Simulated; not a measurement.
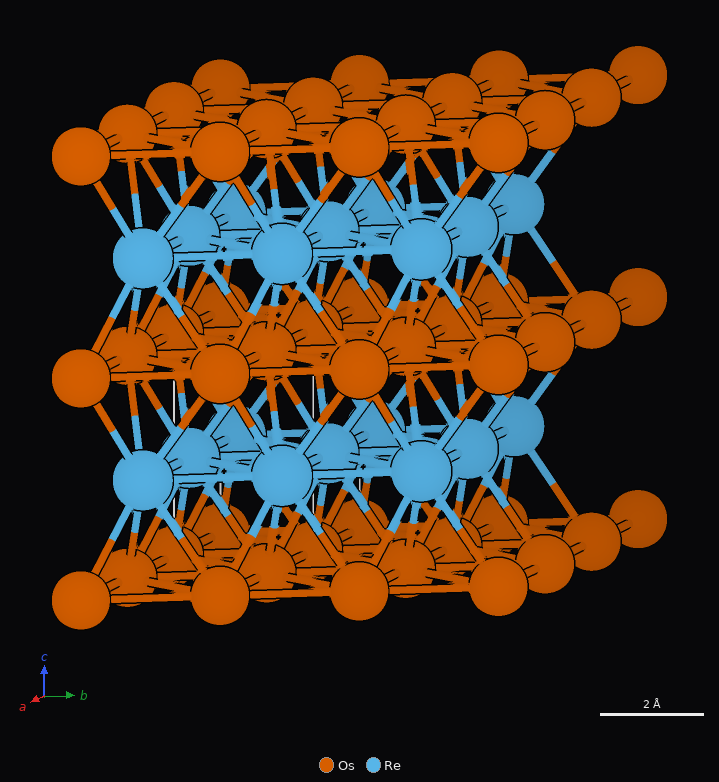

**Figure 1.** The structure (ball-and-stick view of the cell of the calculation, repeated 3 × 3 × 2, seen slightly off an axis). An atom can appear more than once, as a periodic image.

# Single-point calculation of ReOs

ReOs (2 atoms in the cell), computed with DFT, PBEsol, plane waves, PAW, spin-orbit coupling.

The structure derives from a Materials Project entry. Some settings of this run were made unusual or wrong on purpose.

## The input
```yaml
crystal:
  lattice:
    - [2.7573293821, 2.886754233706e-11, 0.0]
    - [-1.378664691075, 2.387917291485, 0.0]
    - [0.0, 0.0, 4.3824266373]
  atoms:
    - { symbol: Os, position: [-3.700743415525e-17, 0.0, 0.0] }
    - { symbol: Re, position: [0.6666666666667, 0.3333333333333, 0.5] }
basis:
  ecutwfc: 420
  ecutrho_ratio: 4
kpoints:
  mp_grid: { grid: [10, 10, 6] }
hamiltonian:
  xc: pbesol
scf:
  occupations: { method: fixed }
  max_iter: 60
output:
  forces: true
  stress: true
magnetization:
  noncollinear: true
  spin_orbit: true
```

Run on 4 threads of Arm Neoverse V1, 24 GiB of memory available, shared host.

Launched with:
```bash
dft run input.yaml --threads 4 --pin off --max-ram 9216MiB --backend cpu --events-out ev --progress --plain --runs-dir out
```

## What the program printed
```
Engine: dft, aarch64-unknown-linux-gnu
Pseudopotentials: kind: paw_fr
Pseudopotential: Os, paw_fr, valence charge 16, recommended cutoff 420 eV (normal), Os.paw#standard-fr
Pseudopotential: Re, paw_fr, valence charge 15, recommended cutoff 420 eV (normal), Re.paw#standard-fr
Functional definition: PBEsol
  exchange = pbesol_x
  correlation = pbesol_c
non-collinear run that drives no moment, with spin-orbit: no starting moment large enough to seed its density (crystal.atoms[].spin), no starting occupations that ask for one, no magnetisation constraint and no magnetic field, so the semilocal B_xc is pinned to zero
Crystal: 2 atoms, lattice volume = 28.855 Å³
Basis set: ecut = 420 eV, 573 PW (Γ), exchange–correlation on 40×40×60 points (8 copies of the dense FFT grid, shifted against one another)
Bands: 40, of which v1, the nominal top of the filled ones, is band 31 counted from 1 (30 counted from 0)
Symmetry: 12 space group operations + 12 with time reversal
Magnetic group: BNS 187.210 (UNI 1440), of the structure as read, at distance tolerance 3.1e-5 Å
k-points: 56 of 600 (time reversal used)
Projection manifold: j_resolved (fully-relativistic pseudo-atomic orbitals)
Non-local potential: Os, projectors of the file, l = 0: 3, l = 1: 4, l = 2: 4, l = 3: 2
Non-local potential: Re, projectors of the file, l = 0: 3, l = 1: 4, l = 2: 4, l = 3: 2
PAW form: soft (Blöchl's): semilocal exchange-correlation on the pseudo side does not see the compensation charge
PAW frozen core: Os, regenerated for the run's functional, and the local potential with it (the file was generated under x = pbe(κ = 0.804, μ = 0.2195149727645171), c = pbe(β = 0.06672455060314922))
PAW frozen core: Re, regenerated for the run's functional, and the local potential with it (the file was generated under x = pbe(κ = 0.804, μ = 0.2195149727645171), c = pbe(β = 0.06672455060314922))
PAW one-centre angular grid: Os, 590 points (default); XC on 64 Gauss nodes
PAW one-centre angular grid: Re, 590 points (default); XC on 64 Gauss nodes
Initial density: superposition of atomic densities (chi_scale 0.1, normalization cell, long waves kept (reshape's long-wave potential 0.00 eV rms))
Initial wavefunctions: pseudopotential atomic-orbital guess
Functional: x = pbesol(κ = 0.804, μ = 0.12345679012345678), c = pbesol(β = 0.046)
SCF iter   1: F=—  HF=-22043.675337 eV  |F-HF|=—  |Δ(HF+E_count)|=         —  Δρ=1.12e-1  dr2=8.66e0  dr2_m=0.00e0 (ungated)  ethr=3.10e-3  |M|=0.00e0 ∫|m|=0.00e0 μB  |m|>n=0.0e0 m-floor=0.0e0 τ_xc=0.0e0  β_m=0.30  ⟨swp⟩=4.2  Hψ=8430  notcnv=0  defer=196
preconditioner: auto → none  [insulator: Δε(μ)=0.000 eV  Ē_g=7.452 eV  n_scr=8 (ndim 8)  ℏωp=26.8 eV  f_vac=0.000  ε∞_Penn≈13.9]
SCF iter   2: F=—  HF=-22045.207164 eV  |F-HF|=—  |Δ(HF+E_count)|=    1.53e0  Δρ=1.64e-1  dr2=2.31e1  dr2_m=0.00e0 (ungated)  ethr=3.10e-3  |M|=0.00e0 ∫|m|=0.00e0 μB  |m|>n=0.0e0 m-floor=0.0e0 τ_xc=0.0e0  β_m=0.19  ⟨swp⟩=3.1  Hψ=4796  notcnv=0  defer=217  recentre
SCF iter   3: F=—  HF=-22042.728815 eV  |F-HF|=—  |Δ(HF+E_count)|=    2.48e0  Δρ=3.85e-2  dr2=3.41e-1  dr2_m=0.00e0 (ungated)  ethr=3.10e-3  |M|=0.00e0 ∫|m|=0.00e0 μB  |m|>n=0.0e0 m-floor=0.0e0 τ_xc=0.0e0  β_m=0.52  ⟨swp⟩=2.9  Hψ=3967  notcnv=0  defer=220
SCF iter   4: F=—  HF=-22042.818123 eV  |F-HF|=—  |Δ(HF+E_count)|=   8.93e-2  Δρ=4.62e-2  dr2=1.60e0  dr2_m=0.00e0 (ungated)  ethr=1.10e-3  |M|=0.00e0 ∫|m|=0.00e0 μB  |m|>n=0.0e0 m-floor=0.0e0 τ_xc=0.0e0  β_m=0.44  ⟨swp⟩=2.1  Hψ=4325  notcnv=0  defer=201  recentre
SCF iter   5: F=—  HF=-22042.628772 eV  |F-HF|=—  |Δ(HF+E_count)|=   1.89e-1  Δρ=1.36e-2  dr2=1.15e-1  dr2_m=0.00e0 (ungated)  ethr=1.10e-3  |M|=0.00e0 ∫|m|=0.00e0 μB  |m|>n=0.0e0 m-floor=0.0e0 τ_xc=0.0e0  β_m=0.72  ⟨swp⟩=2.4  Hψ=3138  notcnv=0  defer=232
SCF iter   6: F=—  HF=-22042.611706 eV  |F-HF|=—  |Δ(HF+E_count)|=   1.71e-2  Δρ=4.37e-3  dr2=9.14e-3  dr2_m=0.00e0 (ungated)  ethr=3.72e-4  |M|=0.00e0 ∫|m|=0.00e0 μB  |m|>n=0.0e0 m-floor=0.0e0 τ_xc=0.0e0  β_m=0.66  ⟨swp⟩=2.3  Hψ=3444  notcnv=0  defer=243
SCF iter   7: F=—  HF=-22042.610097 eV  |F-HF|=—  |Δ(HF+E_count)|=   1.61e-3  Δρ=1.54e-3  dr2=1.33e-3  dr2_m=0.00e0 (ungated)  ethr=2.95e-5  |M|=0.00e0 ∫|m|=0.00e0 μB  |m|>n=0.0e0 m-floor=0.0e0 τ_xc=0.0e0  β_m=0.71  ⟨swp⟩=2.2  Hψ=2709  notcnv=0  defer=266
SCF iter   8: F=—  HF=-22042.609877 eV  |F-HF|=—  |Δ(HF+E_count)|=   2.20e-4  Δρ=2.66e-4  dr2=5.34e-5  dr2_m=0.00e0 (ungated)  ethr=4.30e-6  |M|=0.00e0 ∫|m|=0.00e0 μB  |m|>n=0.0e0 m-floor=0.0e0 τ_xc=0.0e0  β_m=0.64  ⟨swp⟩=2.6  Hψ=2906  notcnv=0  defer=267
SCF iter   9: F=—  HF=-22042.609867 eV  |F-HF|=—  |Δ(HF+E_count)|=   1.03e-5  Δρ=6.40e-5  dr2=2.89e-6  dr2_m=0.00e0 (ungated)  ethr=1.72e-7  |M|=0.00e0 ∫|m|=0.00e0 μB  |m|>n=0.0e0 m-floor=0.0e0 τ_xc=0.0e0  β_m=0.82  ⟨swp⟩=1.3  Hψ=2197  notcnv=0  defer=169
SCF iter  10: F=-22042.609866 eV  HF=-22042.609866 eV  |F-HF|=2.12e-8  |Δ(HF+E_count)|=   4.09e-7  Δρ=6.45e-6  dr2=2.40e-8  dr2_m=0.00e0 (ungated)  ethr=1.00e-12  |M|=0.00e0 ∫|m|=0.00e0 μB  |m|>n=0.0e0 m-floor=0.0e0 τ_xc=0.0e0  ⟨swp⟩=5.0  Hψ=17128  notcnv=0
WARN: a fill by count may have filled part of one level: at k-index 19 the highest filled band, 24.759804 eV, and the lowest empty band, 24.759804 eV, stand 1.421e-14 eV apart, within the solve's uncertainty, 3.162e-4 eV. If they are one level, whatever splits it, however little, can move the result. A smearing (`scf.occupations.method` with a `width`) well over the split that the run's distortions make, where the deck can take one, can fill the level evenly. On an open shell (a free atom, a radical) an even fill, a smearing's or one that the run's symmetry operations hold, can lie tenths of an eV above a state that splits the level, and an energy difference taken against it is then off by as much. To look for that state on an open shell, re-run with `crystal.symmetry.detect: false`, without `crystal.symmetry.time_reversal: true` (on a non-collinear deck from a starting moment too), where the deck allows it, and compare the energies; that run can end on one of several states, or fail to converge. If the gap is true, a tighter SCF threshold (`scf.convergence.dr2_threshold`, or `saddle.dr2_threshold`, `phonons.dr2_threshold` by `fd` or `hamiltonian.hubbard.lr.dr2_threshold` where that key governs the SCF) lowers that uncertainty; where it stays it is the eigensolver's: a larger `scf.n_extra_bands` or, on support functions, `scf.eigensolver.kind: davidson` lowers it. See `scf.occupations.method`, Limitations, in the input reference
SCF 1 converged in 10 iterations: F = -22042.609866 eV  dr2 = 2.40e-8
  greatest PAW one-centre occupation: 1.000 electrons in one spin orbital (limit 2), on the Os atom at site 0 (counted from 0), in its partial waves of l = 0
```

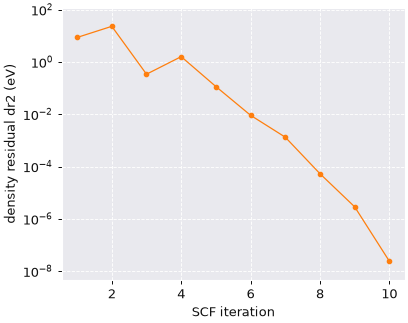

**Figure 2.** Convergence of the self-consistent field: density residual dr2 against the SCF iteration. The residual falls unevenly and jumps up by a factor of two or more 2 times on the way down.

```
SCF converged after 10 iterations
Magnetization: |M| = 0.0000 μB,  M = (+0.0000, +0.0000, +0.0000) μB
Absolute magnetization: 0.0000 μB (∫|m|)
  site 0: m = (+0.0000, +0.0000, +0.0000) μB, |m| = 0.0000 μB  (R = 1.12 Å)
  site 1: m = (+0.0000, +0.0000, +0.0000) μB, |m| = 0.0000 μB  (R = 1.12 Å)
Free energy (F): -22042.609866 eV
Harris-Foulkes:  -22042.609866 eV  (|F-HF|=2.12e-8)
Internal energy: -22042.609866 eV  (E = F + TS)
E sigma→0 (E₀):  -22042.609866 eV
Fermi energy:    27.201172 eV
--- Per-component energies (eV) ---
  E_band       = -153.211993
  E_kinetic    = 1103.785423
  E_local      = -1561.049014  (includes V_loc(G=0)·N_el)
  E_nonlocal   = 37.735066
  E_hartree    = 603.339322
  E_xc         = -665.637565
  E_vxc        = -587.782416  (∫ρ·V_xc dr)
  E_paw        = -17455.711195  (= ΣΔE_a)
  E_vpaw       = -352.578993  (= ΣTr[D̂ρ^β])
  E_aug_tail   = -0.000105  (compensation charges beyond the density's cutoff)
  E_ewald      = -4105.562960
  E_core_change = 0.491161  (= ΣΔE_core)
  E_smearing   = -0.000000  (= −TS)
  E_closure    = 0.000000  (closes the sum)
  Σ components = -22042.609866   (vs F -22042.609866, Δ=0.00e0)
--- Forces (eV/Å), atoms counted from 1 ---
  atom   1  Os    -0.00000000    -0.00000000     0.00000000
  atom   2  Re     0.00000000     0.00000000    -0.00000000
  max |Σ_I F_I| component: 1.85e-17 eV/Å
--- Stress (GPa, compression-positive) ---
        1.507689       0.000000       0.000000
        0.000000       1.507689       0.000000
        0.000000       0.000000       5.413547
  P = ⅓ Tr σ = 2.8096 GPa (28.096 kbar)
--- Band table (eV; the first three rows and the last of 56) ---
  k-point 0: bands = ["-61.2780", "-61.2780", "-55.1909", "-55.1909", "-29.6201", "-29.6201", "-24.9902", "-24.9902", "-17.5276", "-17.5276", "-17.0987", "-17.0987", "-14.0019", "-14.0019", "-13.6774", "-13.6774", "14.2926", "14.2926", "17.4884", "17.4884", "21.8069", "21.8069", "22.3847", "22.3847", "22.6301", "22.6301", "22.8864", "22.8864", "23.7261", "23.7261", "23.8565", "23.8565", "24.2293", "24.2293", "24.9122", "24.9122", "27.0539", "27.0539", "27.6157", "27.6157"]
  k-point 1: bands = ["-61.2779", "-61.2779", "-55.1911", "-55.1911", "-29.6185", "-29.6185", "-24.9908", "-24.9908", "-17.5132", "-17.5132", "-17.0979", "-17.0979", "-14.0285", "-14.0285", "-13.6784", "-13.6784", "14.6308", "14.6308", "17.5157", "17.5157", "21.6611", "21.7651", "22.1374", "22.1374", "22.5247", "22.5247", "22.5993", "22.7895", "23.3515", "23.3515", "24.0152", "24.0152", "24.4144", "24.4144", "24.5855", "24.6901", "27.1536", "27.1536", "27.6119", "27.6282"]
  k-point 2: bands = ["-61.2777", "-61.2777", "-55.1916", "-55.1916", "-29.6155", "-29.6155", "-24.9921", "-24.9921", "-17.4839", "-17.4839", "-17.0965", "-17.0965", "-14.0824", "-14.0824", "-13.6805", "-13.6805", "15.5491", "15.5491", "17.4078", "17.4078", "21.5492", "21.6567", "21.7043", "21.7043", "22.2547", "22.2734", "22.2734", "22.4074", "22.5087", "22.5087", "22.9415", "22.9415", "25.3512", "25.3512", "25.4995", "25.5737", "27.0979", "27.0979", "27.4165", "27.4432"]
  k-point 55: bands = ["-61.2193", "-61.2193", "-55.1066", "-55.1066", "-29.7745", "-29.7711", "-25.2203", "-25.2123", "-17.7381", "-17.7053", "-17.5909", "-17.5434", "-14.4731", "-14.4318", "-14.2113", "-14.1759", "19.1404", "19.2310", "19.2915", "19.3739", "20.3772", "20.4292", "20.4681", "20.6128", "21.5350", "21.6255", "21.9605", "22.0591", "23.7327", "23.8481", "24.3097", "24.3329", "26.9815", "27.0576", "27.6240", "27.7160", "32.1418", "32.2858", "32.9199", "32.9789"]
```

## Outcome

```tsv
quantity	value
outcome	converged
space group (tolerance 0.01 Å)	P-6m2 (187)
electrons treated	31
free energy	−22042.6099 eV
Fermi energy	27.201 eV
net moment of the cell	0.00 μB
integrated absolute moment	0.00 μB
pressure	2.81 GPa
largest force (length of the vector)	under 0.001 eV/Å
wall time	7 s (CPU time 26 s)
peak memory	0.52 GiB
```

## What went wrong

This input holds a deliberate fault: fixed occupations whatever the gap (`scf.occupations`). Fixed occupations are valid only where a gap stays open. The run converged all the same; its numbers are those of the faulty input and shouldn't be used. Notes on the run: filled and empty bands overlap.
